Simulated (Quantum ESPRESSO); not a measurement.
**Band-structure run, with input and output: CoCN (part 1 of 2)**

CoCN (R3m, 3 atoms in the cell), computed with Kohn-Sham DFT of a periodic cell, r2SCAN, SG15 PBE 1.2, spin-polarised (Quantum ESPRESSO 7.5).

The structure derives from a Materials Project entry.

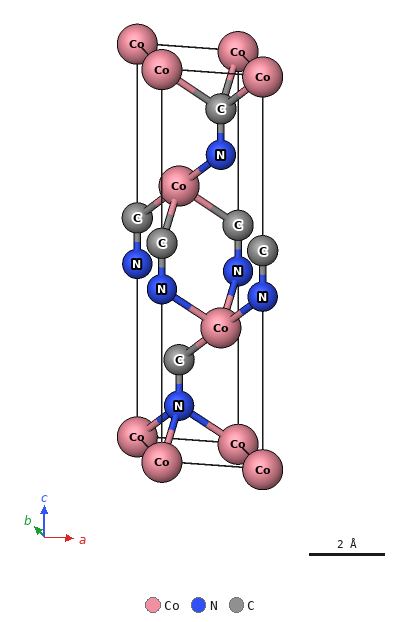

*The input geometry (ball-and-stick view of the cell 3 times as large as that of the calculation, set on its symmetry axes, seen slightly off an axis).*

Near neighbours in the crystal (not all of them lie inside the picture): Co has 3 C at 2.00 Å and 3 N at 1.99 Å; N has 1 C at 1.27 Å and 3 Co at 1.99 Å; C has 3 Co at 2.00 Å and 1 N at 1.27 Å.

### Summary

| quantity | value |
| --- | --- |
| outcome | converged |
| space group (tolerance 0.01 Å) | R3m (160) |
| electrons treated | 26 |
| free energy | −4111.4372 eV |
| Fermi energy of the self-consistent step | 14.313 eV |
| gap on the k-point mesh | none (metallic) |
| net moment of the cell | 1.93 μB |
| integrated absolute moment | 2.12 μB |
| largest force (length of the vector) | 1.627 eV/Å |
| hardware | 2 threads of AMD EPYC (Zen 5), 32 GiB of memory available, shared host |
| wall time | 14 min (CPU time 28 min) |
| peak memory | 0.54 GiB |

### Remarks

Further notes kept with the run: potentials made for another functional. Points of doubt noted for this run: coarse mesh; potentials made for another functional.

### Input
```
&CONTROL
  calculation = 'scf'
  prefix = 'pwscf'
  outdir = './tmp'
  pseudo_dir = './pseudo'
  tprnfor = .true.
  disk_io = 'low'
/
&SYSTEM
  ibrav = 0
  celldm(1) = 8
  nat = 3
  ntyp = 3
  ecutwfc = 88
  nbnd = 23
  input_dft = 'r2scan'
  occupations = 'smearing'
  smearing = 'fd'
  degauss = 0.00367493
  nspin = 2
  starting_magnetization(1) = 0.1176
  starting_magnetization(2) = 0
  starting_magnetization(3) = 0
  nosym = .true.
/
&ELECTRONS
  conv_thr = 1d-08
  electron_maxstep = 120
  mixing_beta = 0.3
/
ATOMIC_SPECIES
Co    58.9332 Co_ONCV_PBE-1.2.upf
N     14.0070 N_ONCV_PBE-1.2.upf
C     12.0110 C_ONCV_PBE-1.2.upf
CELL_PARAMETERS alat
  0.3311717230811   0.1912020834710   0.8520391954438
 -0.3311717230811   0.1912020834710   0.8520391954438
  0.0000000000000  -0.3824041669419   0.8520391954438
ATOMIC_POSITIONS crystal
Co     0.0025050000    0.0025050000    0.0025050000
N      0.5618340000    0.5618340000    0.5618340000
C      0.4448776700    0.4448776700    0.4448776700
K_POINTS automatic
7 7 7 0 0 0
```

### File bands.in
```
&CONTROL
  calculation = 'bands'
  prefix = 'pwscf'
  outdir = './tmp'
  pseudo_dir = './pseudo'
  disk_io = 'low'
  verbosity = 'high'
/
&SYSTEM
  ibrav = 0
  celldm(1) = 8
  nat = 3
  ntyp = 3
  ecutwfc = 88
  nbnd = 23
  input_dft = 'r2scan'
  occupations = 'smearing'
  smearing = 'fd'
  degauss = 0.00367493
  nspin = 2
  starting_magnetization(1) = 0.1176
  starting_magnetization(2) = 0
  starting_magnetization(3) = 0
  nosym = .true.
/
&ELECTRONS
  conv_thr = 1d-08
  electron_maxstep = 120
  mixing_beta = 0.3
  diago_full_acc = .true.
  startingwfc = 'random'
/
ATOMIC_SPECIES
Co    58.9332 Co_ONCV_PBE-1.2.upf
N     14.0070 N_ONCV_PBE-1.2.upf
C     12.0110 C_ONCV_PBE-1.2.upf
CELL_PARAMETERS alat
  0.3311717230811   0.1912020834710   0.8520391954438
 -0.3311717230811   0.1912020834710   0.8520391954438
  0.0000000000000  -0.3824041669419   0.8520391954438
ATOMIC_POSITIONS crystal
Co     0.0025050000    0.0025050000    0.0025050000
N      0.5618340000    0.5618340000    0.5618340000
C      0.4448776700    0.4448776700    0.4448776700
K_POINTS crystal
60
 0.0000000000  0.0000000000  0.0000000000 1
 0.0625000000  0.0000000000  0.0000000000 1
 0.1250000000  0.0000000000  0.0000000000 1
 0.1875000000  0.0000000000  0.0000000000 1
 0.2500000000  0.0000000000  0.0000000000 1
 0.3125000000  0.0000000000  0.0000000000 1
 0.3750000000  0.0000000000  0.0000000000 1
 0.4375000000  0.0000000000  0.0000000000 1
 0.5000000000  0.0000000000  0.0000000000 1
 0.5000000000  0.0400476965 -0.0400476965 1
 0.5000000000  0.0800953931 -0.0800953931 1
 0.5000000000  0.1201430896 -0.1201430896 1
 0.5000000000  0.1601907861 -0.1601907861 1
 0.5000000000  0.2002384827 -0.2002384827 1
 0.7997615173  0.5000000000  0.2002384827 1
 0.7622913277  0.5000000000  0.2377086723 1
 0.7248211380  0.5000000000  0.2751788620 1
 0.6873509483  0.5000000000  0.3126490517 1
 0.6498807587  0.5000000000  0.3501192413 1
 0.6124105690  0.5000000000  0.3875894310 1
 0.5749403793  0.5000000000  0.4250596207 1
 0.5374701897  0.5000000000  0.4625298103 1
 0.5000000000  0.5000000000  0.5000000000 1
 0.4000000000  0.4000000000  0.4000000000 1
 0.3000000000  0.3000000000  0.3000000000 1
 0.2000000000  0.2000000000  0.2000000000 1
 0.1000000000  0.1000000000  0.1000000000 1
 0.0000000000  0.0000000000  0.0000000000 1
 0.0318290219  0.0000000000 -0.0318290219 1
 0.0636580439  0.0000000000 -0.0636580439 1
 0.0954870658  0.0000000000 -0.0954870658 1
 0.1273160878  0.0000000000 -0.1273160878 1
 0.1591451097  0.0000000000 -0.1591451097 1
 0.1909741316  0.0000000000 -0.1909741316 1
 0.2228031536  0.0000000000 -0.2228031536 1
 0.2546321755  0.0000000000 -0.2546321755 1
 0.2864611975  0.0000000000 -0.2864611975 1
 0.3182902194  0.0000000000 -0.3182902194 1
 0.3501192413  0.0000000000 -0.3501192413 1
 0.6498807587  0.3501192413  0.0000000000 1
 0.6124105690  0.3875894310  0.0000000000 1
 0.5749403793  0.4250596207  0.0000000000 1
 0.5374701897  0.4625298103  0.0000000000 1
 0.5000000000  0.5000000000  0.0000000000 1
 0.5749403793  0.5749403793  0.1001192413 1
 0.6498807587  0.6498807587  0.2002384827 1
 0.6332273410  0.6332273410  0.2335453179 1
 0.6165739234  0.6165739234  0.2668521532 1
 0.5999205058  0.5999205058  0.3001589885 1
 0.5832670881  0.5832670881  0.3334658237 1
 0.5666136705  0.5666136705  0.3667726590 1
 0.5499602529  0.5499602529  0.4000794942 1
 0.5333068353  0.5333068353  0.4333863295 1
 0.5166534176  0.5166534176  0.4666931647 1
 0.5000000000  0.5000000000  0.5000000000 1
 0.5000000000  0.0000000000  0.0000000000 1
 0.5749403793  0.0875298103  0.0875298103 1
 0.6498807587  0.1750596207  0.1750596207 1
 0.7248211380  0.2625894310  0.2625894310 1
 0.7997615173  0.3501192413  0.3501192413 1
```

Command:
```bash
OMP_NUM_THREADS=1 mpirun -n 2 pw.x -nk 2 -in pw.in > pw.out
OMP_NUM_THREADS=1 mpirun -n 2 pw.x -nk 2 -in bands.in > bands.out
```

### Output
```
This program is part of the open-source Quantum ESPRESSO suite
     for quantum simulation of materials; please cite
         "P. Giannozzi et al., J. Phys.:Condens. Matter 21 395502 (2009);
         "P. Giannozzi et al., J. Phys.:Condens. Matter 29 465901 (2017);
         "P. Giannozzi et al., J. Chem. Phys. 152 154105 (2020);
          URL
     in publications or presentations arising from this work. More details at

     IMPORTANT: XC functional enforced from input :
     Exchange-correlation= R2SCAN
                           (   0   0   0   0   0 497 498)
     Any further DFT definition will be discarded
     Please, verify this is what you really want

     K-points division:     npool     =       2
     Subspace diagonalization in iterative solution of the eigenvalue problem:
     a serial algorithm will be used

     G-vector sticks info
     --------------------
     sticks:   dense  smooth     PW     G-vecs:    dense   smooth      PW
     Sum        1035    1035    327                18503    18503    3329

     Using Slab Decomposition

     bravais-lattice index     =            0
     lattice parameter (alat)  =       8.0000  a.u.
     unit-cell volume          =     165.7397 (a.u.)^3
     number of atoms/cell      =            3
     number of atomic types    =            3
     number of electrons       =        26.00
     number of Kohn-Sham states=           23
     kinetic-energy cutoff     =      88.0000  Ry
     charge density cutoff     =     352.0000  Ry
     scf convergence threshold =      1.0E-08
     mixing beta               =       0.3000
     number of iterations used =            8  plain     mixing
     Exchange-correlation= R2SCAN
                           (   0   0   0   0   0 497 498)

     celldm(1)=   8.000000  celldm(2)=   0.000000  celldm(3)=   0.000000
     celldm(4)=   0.000000  celldm(5)=   0.000000  celldm(6)=   0.000000

     crystal axes: (cart. coord. in units of alat)
               a(1) = (   0.331172   0.191202   0.852039 )
               a(2) = (  -0.331172   0.191202   0.852039 )
               a(3) = (   0.000000  -0.382404   0.852039 )

     reciprocal axes: (cart. coord. in units 2 pi/alat)
               b(1) = (  1.509791  0.871678  0.391218 )
               b(2) = ( -1.509791  0.871678  0.391218 )
               b(3) = (  0.000000 -1.743356  0.391218 )

     PseudoPot. # 1 for Co read from file:
     Co_ONCV_PBE-1.2.upf
     Pseudo is Norm-conserving, Zval = 17.0
     Generated using ONCVPSP code by D. R. Hamann
     Using radial grid of  602 points,  6 beta functions with:
                l(1) =   0
                l(2) =   0
                l(3) =   1
                l(4) =   1
                l(5) =   2
                l(6) =   2

     PseudoPot. # 2 for N  read from file:
     N_ONCV_PBE-1.2.upf
     Pseudo is Norm-conserving, Zval =  5.0
     Generated using ONCVPSP code by D. R. Hamann
     Using radial grid of  602 points,  4 beta functions with:
                l(1) =   0
                l(2) =   0
                l(3) =   1
                l(4) =   1

     PseudoPot. # 3 for C  read from file:
     C_ONCV_PBE-1.2.upf
     Pseudo is Norm-conserving, Zval =  4.0
     Generated using ONCVPSP code by D. R. Hamann
     Using radial grid of  602 points,  4 beta functions with:
                l(1) =   0
                l(2) =   0
                l(3) =   1
                l(4) =   1

     atomic species   valence    mass     pseudopotential
     Co               17.00    58.93320     Co( 1.00)
     N                 5.00    14.00700     N ( 1.00)
     C                 4.00    12.01100     C ( 1.00)

     Starting magnetic structure
     atomic species   magnetization
     Co              0.118
     N               0.000
     C               0.000

     No symmetry found

   Cartesian axes

     site n.     atom                  positions (alat units)
         1        Co     tau(   1) = (  -0.0000000   0.0000000   0.0064031  )
         2        N      tau(   2) = (   0.0000000   0.0000000   1.4361138  )
         3        C      tau(   3) = (  -0.0000000   0.0000000   1.1371596  )

     number of k points=   172  Fermi-Dirac smearing, width (Ry)=  0.0037

     Number of k-points >= 100: set verbosity='high' to print them.

     Dense  grid:    18503 G-vectors     FFT dimensions: (  45,  45,  45)

     WARNING: libxc functional with ID  497 depends
      on external parameters: check the user_guide of
      QE if you need to modify them or to check their
      default values.

     WARNING: libxc functional with ID  498 depends
      on external parameters: check the user_guide of
      QE if you need to modify them or to check their
      default values.
     Generating pointlists ...
     new r_m :   0.1941 (alat units)  1.5531 (a.u.) for type    1
     new r_m :   0.1233 (alat units)  0.9865 (a.u.) for type    2
     new r_m :   0.1233 (alat units)  0.9865 (a.u.) for type    3

     Initial potential from superposition of free atoms

     starting charge      25.9530, renormalised to      26.0000
     Starting wfcs are random

     Self-consistent Calculation

     iteration #  1     ecut=    88.00 Ry     beta= 0.30
     Davidson diagonalization with overlap
     ethr =  1.00E-02,  avg # of iterations =  9.2

     total energy              =    -302.08481525 Ry
     estimated scf accuracy    <      21.45370092 Ry

     total magnetization       =     1.92 Bohr mag/cell
     absolute magnetization    =     1.99 Bohr mag/cell

     iteration #  2     ecut=    88.00 Ry     beta= 0.30
     Davidson diagonalization with overlap
     ethr =  1.00E-02,  avg # of iterations =  1.0

     total energy              =    -302.04110992 Ry
     estimated scf accuracy    <       9.49203671 Ry

     total magnetization       =     1.35 Bohr mag/cell
     absolute magnetization    =     1.41 Bohr mag/cell

     iteration #  3     ecut=    88.00 Ry     beta= 0.30
     Davidson diagonalization with overlap
     ethr =  1.00E-02,  avg # of iterations =  1.0

     total energy              =    -302.04766556 Ry
     estimated scf accuracy    <       5.83214442 Ry

     total magnetization       =     1.97 Bohr mag/cell
     absolute magnetization    =     2.12 Bohr mag/cell

     iteration #  4     ecut=    88.00 Ry     beta= 0.30
     Davidson diagonalization with overlap
     ethr =  1.00E-02,  avg # of iterations =  1.0

     total energy              =    -302.18128143 Ry
     estimated scf accuracy    <       0.03993485 Ry

     total magnetization       =     1.47 Bohr mag/cell
     absolute magnetization    =     1.59 Bohr mag/cell

     iteration #  5     ecut=    88.00 Ry     beta= 0.30
     Davidson diagonalization with overlap
     ethr =  1.54E-04,  avg # of iterations =  1.4
```
